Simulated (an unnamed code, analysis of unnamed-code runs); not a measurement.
# V_Li-O_Cl (0) in a 54-atom cell of LiCl (Fm-3m), part 2 of 2

Aim: the structure, spin and electronic states of V_Li-O_Cl in LiCl (Fm-3m) with charge 0. The model is a cell of 54 host atoms with 1 site emptied and 1 O put on a site of the host.

unnamed code; plane-wave PAW DFT, PBE; relaxation and single points of a defect supercell.

So far: Set-up; Relaxation, PBE.

**2. Relaxation, PBE (continued)**

Level of this step: plane-wave PAW DFT, PBE; relaxation of all atoms of a defect supercell; PAW set soft_1 (unnamed code).

The steps of the relaxation:

```
step  energy less that of the first step (eV)  largest force component (eV/Å)
   1                                   0.0000                          0.3538
   2                                  -0.2828                          0.1298
   3                                  -0.4104                          0.1208
   4                                  -0.4478                          0.0906
   5                                  -0.4830                          0.0654
   6                                  -0.4934                          0.0344
   7                                  -0.4956                          0.0182
   8                                  -0.4970                          0.0271
   9                                  -0.4996                          0.0408
  10                                  -0.5010                          0.0586
  11                                  -0.5092                          0.0413
  12                                  -0.5127                          0.0187
  13                                  -0.5137                          0.0190
  14                                  -0.5141                          0.0123
  15                                  -0.5145                          0.0116
  16                                  -0.5147                          0.0045
```

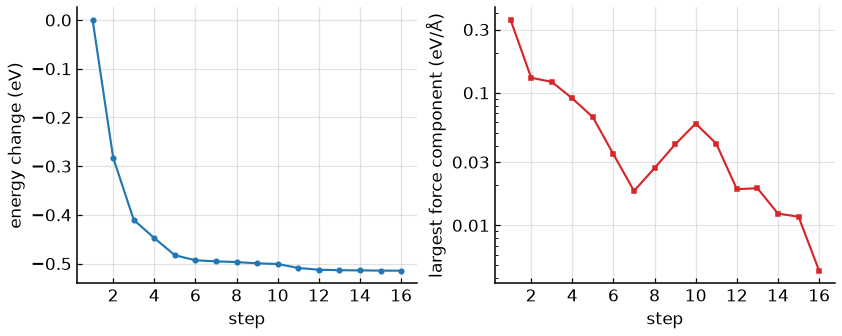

Energy and largest force along the relaxation.

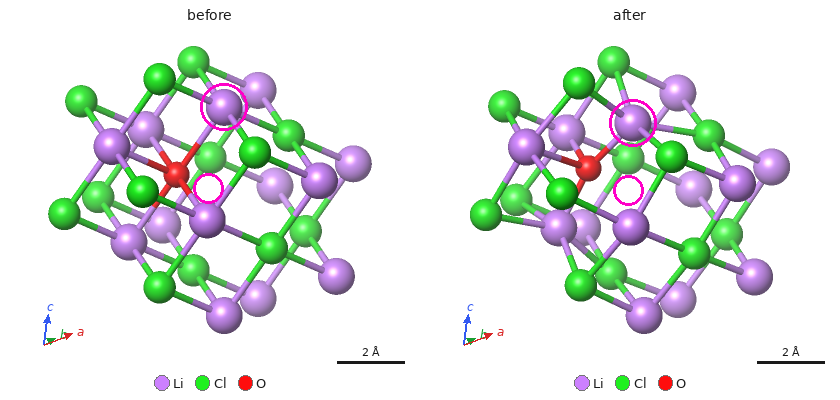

Before and after: the atoms that start within 5 Å of the centre. Li47, which moves most, is ringed if it is among them. A ring with no atom in it marks the empty centre.

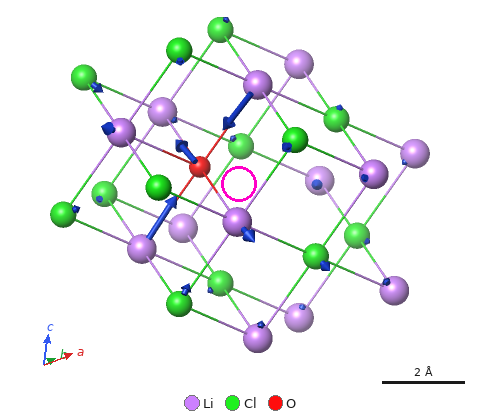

Displacements in the relaxation from the typed sites near the centre, exaggerated, the mean shift taken out; the longest in the cell stands for 0.59 Å. A ring marks the centre wherever it is empty.

The atoms that moved most (Å, from the sites as typed, ahead of the random displacement, the mean shift of all atoms taken out):

| atom | dx | dy | dz | length |
| --- | --- | --- | --- | --- |
| Li47 | 0.109 | -0.577 | 0.053 | 0.590 |
| Li33 | 0.109 | 0.577 | 0.053 | 0.590 |
| O28 | 0.418 | 0.000 | -0.094 | 0.428 |
| Li45 | -0.253 | 0.000 | 0.054 | 0.259 |
| Li29 | -0.046 | 0.000 | -0.204 | 0.209 |
| Cl12 | -0.113 | 0.000 | 0.112 | 0.159 |
| Cl44 | -0.142 | 0.000 | 0.051 | 0.151 |
| Cl40 | 0.072 | -0.126 | 0.023 | 0.147 |

The largest force component ends at 0.0045 eV/Å, within the tolerance of 0.01 eV/Å. The energy fell by 0.51 eV, counted from the randomly displaced start.

Neighbours of the ideal centre at the end:

| atom | distance (Å) |
| --- | --- |
| O28 | 1.444 |
| Li47 | 2.344 |
| Li33 | 2.358 |
| Li35 | 2.821 |
| Cl46 | 2.915 |
| Cl34 | 2.923 |
| Cl32 | 2.930 |
| Cl44 | 3.026 |
| Li45 | 3.083 |

**3. Single point on the relaxed structure**

The relaxed structure is kept and the sampling changed to a 2×2×2 shifted mesh. This run also reports how far each state near the gap is spread, and the spin density at the nuclei.

The sampling is now a 2×2×2 shifted mesh.

Input file q0_M2.point/input.yaml:

```yaml
crystal:
  checkpoint: "../q0_M2.relax_smeared.run"
  host: checkpoint
basis:
  ecutwfc: 420
  xc_grid: 2
hamiltonian:
  xc: pbe
  pseudopotentials: { kind: paw, paw: { folder: soft_1 } }
kpoints:
  mp_grid: { grid: [2, 2, 2], shift: [0.5, 0.5, 0.5] }
magnetization:
  spin_polarized: true
  initial_magnetization: 2
  spin_locking: { lock_magnetization: hard }
scf:
  occupations: { method: fermi_dirac, width: 0.01 }
  max_iter: 60
output:
  forces: true
  eigenvalues: true
  charged_corrections:
    epsilon: 3.15
    static_epsilon: 9.35
    defect_position: [0.583333, 0.583333, 0.416667]
  eigenstates: { localisation: true }
  populations: true
  efg: {}
  band_densities: [{ bands: [v1, v1] }, { bands: [c1, c1] }]
  write_density: true
  write_potential: true
  volumetric_format: npy
  elf: true
checkpoint:
  read: "../q0_M2.relax_smeared.run"
  write: "../q0_M2.point.run"
  compress: false
  write_wavefunctions: false
  write_every: 100000
```

The run is started by

```console
dft run input.yaml --threads 4 --pin off --max-ram 7536MiB --backend cpu --events-out ev --progress --plain --runs-dir out
```

Numbers of over 12 decimals in the logs are rounded to 6 here.

What it wrote:

```text
[...]
crystal.checkpoint: the structure is that of <dir>, a `relax` run, at its step 16: its result, under pbe at a charge of 0 e; 53 atoms read, 0 with a starting moment; crystal.structure_sha256 for this input is
[...]
Crystal: 53 atoms, lattice volume = 921.567 Å³
Basis set: ecut = 420 eV, 18053 PW (Γ), exchange–correlation on 150×150×150 points (8 copies of the dense FFT grid, shifted against one another)
Bands: 187, of which v1, the nominal top of the filled ones, is band 133 counted from 1 (132 counted from 0)
Symmetry: 1 space group operations
[...]
k-points: 4 of 8 (time reversal used)
[...]
Stability of the state it starts from, as read at its close in the collinear treatment: not read negative (Ritz values of 1 − χ₀K, real part plus size of imaginary part, from 0.52 to 1.0, by its mixing steps under no symmetry); [...]
Starting moments: Σ|m| = 2 μB on 53 of 53 sites; this step starts from the density that it was given
[...]
iter 1 solved again at ethr=3.55e-5 eV; its pass at ethr=3.10e-3 eV (dr2=9.44e-2 eV) is discarded
[...]
SCF iter  16: F=-34045.483701 eV  HF=-34045.483701 eV  |F-HF|=1.14e-9  |Δ(HF+E_count)|=   5.20e-9  Δρ=4.55e-7 (↑1.77e-7 ↓4.55e-7)  dr2=3.85e-9  dr2_m=4.07e-10  M=2.000 μB ∫|m|=2.071 μB  ethr=1.76e-11  ⟨swp⟩=5.9  Hψ=7013  notcnv=0
SCF 1 converged in 16 iterations: F = -34045.483701 eV  dr2 = 3.85e-9
[...]
SCF converged after 16 iterations
[...]
an eigenvalue changed by more than its tolerance at an iteration that met the thresholds in force, so the SCF went on 1 time: the last check found none over its tolerance
Magnetization: 2.0000 μB (134.0000 up, 132.0000 down)
Absolute magnetization: 2.0705 μB (∫|ρ↑−ρ↓|, with the PAW one-centre terms)
[...]
Per-site moments (μB) at R_I (Å): [(0.000837868, 1.024305), (0.016400, 1.056925), (6.964378856705448e-6, 1.031444), [... 50 left out ...]
Free energy (F): -34045.483701 eV
[...]
Internal energy: -34045.477659 eV  (E = F + TS)
E sigma→0 (E₀):  -34045.480680 eV
Entropy (-TS):   -0.006042 eV (-0.114 meV/atom)
Fermi energy:    1.387489 (↑ 4.545106, ↓ 1.387256) eV
[...]
--- Forces (eV/Å), atoms counted from 1 ---
  atom   1  Li     0.01165824     0.01586748     0.00023985
  atom   2  Cl    -0.00594701    -0.00342054     0.00177263
  [... 25 atoms left out ...]
  atom  28  O      0.03203909    -0.00578030     0.00907480
  [... 3 atoms left out ...]
  atom  32  Cl     0.01882498     0.02489740     0.01274683
  atom  33  Li    -0.01450203    -0.01638423     0.00449525
  atom  34  Cl    -0.02569439    -0.00075111    -0.01084045
  atom  35  Li    -0.01774984     0.00639951     0.00672994
  [... 4 atoms left out ...]
  atom  40  Cl    -0.01264181     0.02983499    -0.00409624
  [... 3 atoms left out ...]
  atom  44  Cl     0.01392505     0.01046078    -0.00636276
  atom  45  Li     0.00844504    -0.00129963     0.00637282
  atom  46  Cl     0.00849221    -0.03206465    -0.00475597
  atom  47  Li     0.00005315     0.01069227    -0.00168804
  [... 6 atoms left out ...]
  max |Σ_I F_I| component: 6.13e-6 eV/Å
--- PAW observables at the nuclei: V_zz in 10²¹ V/m², potentials from the cell's mean, atoms counted from 1 ---
  [... 54 lines on atoms farther from the defect left out ...]
  atom  28  O  V_zz =   +20.985984   η = 0.6083   by run symmetry: allowed
            electrostatic potential = -616.817729 V   contact ρ = 2165.749429 e/Å³   contact ρ_s (e/Å³): all electrons +0.359056, valence +1.843430
  [... 6 lines on atoms farther from the defect left out ...]
  atom  32  Cl V_zz =    -1.385433   η = 0.3359   by run symmetry: allowed
[...]
atom  33  Li V_zz =    -0.112241   η = 0.1433   by run symmetry: allowed
[...]
atom  34  Cl V_zz =    +3.071996   η = 0.4357   by run symmetry: allowed
[...]
atom  35  Li V_zz =    -0.064711   η = 0.9597   by run symmetry: allowed
[...]
atom  40  Cl V_zz =    +1.867654   η = 0.3223   by run symmetry: allowed
[...]
atom  44  Cl V_zz =    -1.789619   η = 0.6780   by run symmetry: allowed
[...]
atom  45  Li V_zz =    -0.066451   η = 0.8107   by run symmetry: allowed
[...]
atom  46  Cl V_zz =    -1.374064   η = 0.0703   by run symmetry: allowed
[...]
atom  47  Li V_zz =    -0.111106   η = 0.1242   by run symmetry: allowed
[...]
--- Band table (eV; the first three rows and the last of 8) ---
[...]
[... further k-points left out ...]
--- Löwdin populations: 53 sites ---
  site symbol       q [e]    m [muB]
     0     Li      2.3274    -0.0005
     1     Cl      7.6081     0.0197
  [... 25 atoms left out ...]
    27      O      6.5826     1.1941
  [... 3 atoms left out ...]
    31     Cl      7.5896     0.0569
    32     Li      2.2953    -0.0038
    33     Cl      7.5648     0.0890
    34     Li      2.3119    -0.0049
  [... 4 atoms left out ...]
    39     Cl      7.6046     0.0236
  [... 3 atoms left out ...]
    43     Cl      7.5974     0.0464
    44     Li      2.3105    -0.0020
    45     Cl      7.5805     0.0694
    46     Li      2.2953    -0.0039
  [... 6 atoms left out ...]
  spilling = 0.005773 (of n_electrons = 266.000000)
--- Band densities, each state counted as filled ---
  window                                       electrons  max residual (eV)  cut levels
  bands: [v1, v1]                    1.000000 + 1.000000             4.4e-7           0
  bands: [c1, c1]                    1.000000 + 1.000000             5.4e-5           0
```

Run time: 2.7 min. Hardware: 4 threads of Arm Neoverse V1, shared host; peak memory 3.5 GiB; 10 min of CPU time.

Under PBE at a 2×2×2 shifted mesh the largest force component on this structure is 0.03 eV/Å.

From eigenstates.tsv, first k-point; energies on the run's zero. The participation number counts the atoms that a state is spread over, of 53; bands count from 0.

```csv
spin,band,energy (eV),occupation,participation,largest share on,share
down,126,1.194,1.00,17.8,Cl32,0.15
down,127,1.222,1.00,21.9,Cl32,0.10
down,128,1.254,1.00,17.1,Cl10,0.13
down,129,1.312,1.00,17.0,Cl34,0.12
down,130,1.331,1.00,13.6,Cl32,0.15
down,131,1.383,0.60,11.1,Cl50,0.19
down,132,1.425,0.02,7.9,O28,0.33
down,133,2.225,0.00,1.5,O28,0.80
down,134,7.783,0.00,47.4,Li45,0.04
down,135,8.250,0.00,51.3,Li45,0.03
down,136,8.471,0.00,44.2,Li45,0.06
up,128,1.170,1.00,17.3,Cl32,0.14
up,129,1.194,1.00,21.6,Cl32,0.10
up,130,1.229,1.00,18.8,Cl10,0.12
up,131,1.267,1.00,18.0,Cl14,0.10
up,132,1.321,1.00,22.0,Cl50,0.11
up,133,1.334,1.00,20.0,Cl42,0.10
up,134,7.743,0.00,44.0,Li45,0.05
up,135,8.236,0.00,51.0,Li45,0.03
up,136,8.428,0.00,43.1,Li45,0.06
up,137,8.542,0.00,46.6,Cl53,0.05
up,138,8.630,0.00,46.2,Cl40,0.04
```

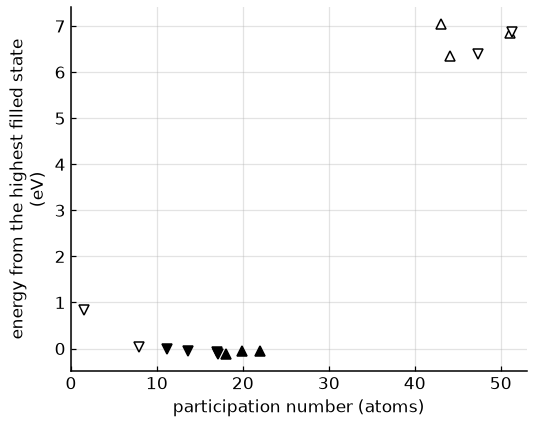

States next to the filling edge at the first k-point: energy against spread. Filled marks are occupied, open marks empty; triangles up and down are the spins.

Valence electrons by atom (Löwdin), nearest atoms first, with the excess over far atoms of the same element, which can also hold differences between inequivalent host sites (the log counts sites from 0):

| atom | distance from the centre (Å) | electrons | excess |
| --- | --- | --- | --- |
| O28 | 1.44 | 6.583 | - |
| Li47 | 2.34 | 2.295 | -0.026 |
| Li33 | 2.36 | 2.295 | -0.026 |
| Li35 | 2.82 | 2.312 | -0.010 |
| Cl46 | 2.92 | 7.580 | -0.029 |
| Cl34 | 2.92 | 7.565 | -0.044 |
| Cl32 | 2.93 | 7.590 | -0.020 |
| Cl44 | 3.03 | 7.597 | -0.012 |

The largest moments in the atoms' spheres: O28 0.98, Cl12 0.08, Cl34 0.07, Cl46 0.06, Cl50 0.05, Cl32 0.05 μB.

Isotropic hyperfine couplings from the contact spin densities (Fermi contact term with core polarisation, no dipolar part), the largest:

```csv
atom,isotope,distance from the centre (Å),contact spin density (e/Å³),A (MHz)
O28,17O,1.44,0.359,-16.1
Cl12,35Cl,4.49,0.0896,2.9
Li33,7Li,2.36,-0.0164,-2.1
Li47,7Li,2.34,-0.0163,-2.1
Li35,7Li,2.82,-0.0139,-1.8
Cl34,35Cl,2.92,0.0469,1.5
Cl46,35Cl,2.92,0.0290,0.9
Cl32,35Cl,2.93,0.0228,0.7
Cl50,35Cl,3.92,0.0226,0.7
Li29,7Li,4.07,-0.00569,-0.7
```

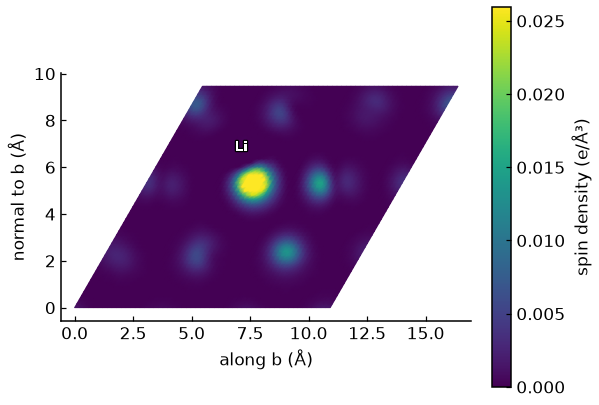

Spin density in the bc plane at fractional x = 0.583, through the centre, with atoms of Li within 0.45 Å of it.

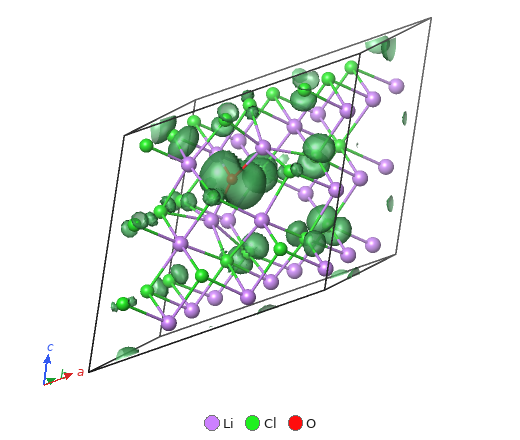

Surface of spin density = 0.0095 e/Å³, which holds about 70 % of the integral of its size.

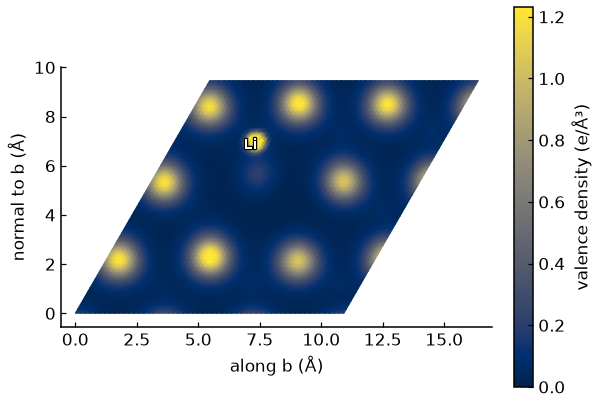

Valence density in the bc plane at fractional x = 0.583, through the centre, with atoms of Li within 0.45 Å of it. It is the smooth field of the valence electrons, not physical close to the nuclei.

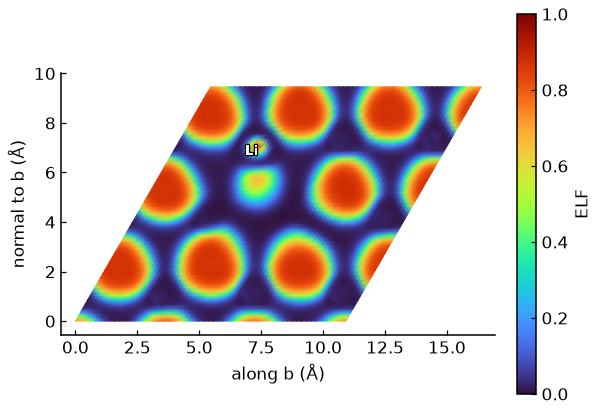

ELF in the bc plane at fractional x = 0.583, through the centre, with atoms of Li within 0.45 Å of it. It is the smooth field of the valence electrons, not physical close to the nuclei.

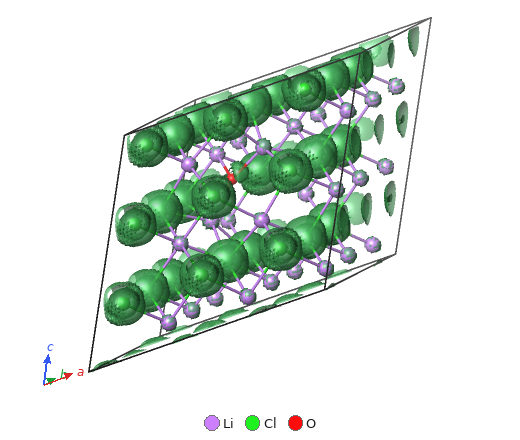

Surface of ELF = 0.85.

From the caveats of place-levels on the PBE run of this state at a 2×2×2 shifted mesh, each cut to its opening words:

- charge 0 (2 μB): its alignment with the host at atomic sites is doubtful: the cell is too small to show whether the defect's potential has decayed: take a larger one
- charge 0 (2 μB): the far atoms show a dipole or second moment of the defect's charge, for which the correction takes or leaves out 0.542 eV: further moments aren't read, and [...]

**4. Outcome**

| Property | Result |
| --- | --- |
| charge | 0 |
| total moment | 2.00 μB, locked in the input |
| energy gained in the first finished relaxation of this state as set up | 0.51 eV, from the randomly displaced start |
| largest displacement from the ideal sites | 0.59 Å |
| atoms nearest to the centre | O 1.44, Li 2.34, Li 2.36, Li 2.82, Cl 2.92, Cl 2.92, Cl 2.93 Å |
| states at the filling edge | filled in part |
| largest moment in an atom's sphere | 0.98 μB on O28 |

**Reading.** At charge 0 the cell relaxes by 0.51 eV from its start (a figure that depends in part on that start) in its first finished relaxation; after the last one (PBE) atoms stand up to 0.59 Å from the ideal sites. place-levels (PBE) holds charge 0 at 2 μB (lowest) and 0 μB (0.45 eV over the lowest), and puts (+1/0) at -0.13 eV above the valence top, with a gap of 6.26 eV. The energy fell by 0.515 eV from the randomly displaced start; against the sites as typed, Li47 ends farthest off, by 0.59 Å, once the mean shift is taken out. Under PBE at a 2×2×2 shifted mesh, some levels at the filling edge are filled in part, under a smearing of 0.01 eV. What this leaves open: PBE makes the gap too small and tends to spread out bound carriers.

[Logs are printed without paths, hosts, clocks, repeated set-up lines and the standing remarks that a program may print on its own settings, such as how far it seeks lower states.]

[Hosts, paths, dates, database ids (printed as entryN), source tags and the programs' standing remarks are cut or masked in the printed files.]

[A defect's name tells the site on which it was built; relaxed atoms can leave that site.]

[For some hosts the program warned that the k-mesh of the response run may be too coarse for force constants and the static dielectric constant; such warnings are not shown here.]
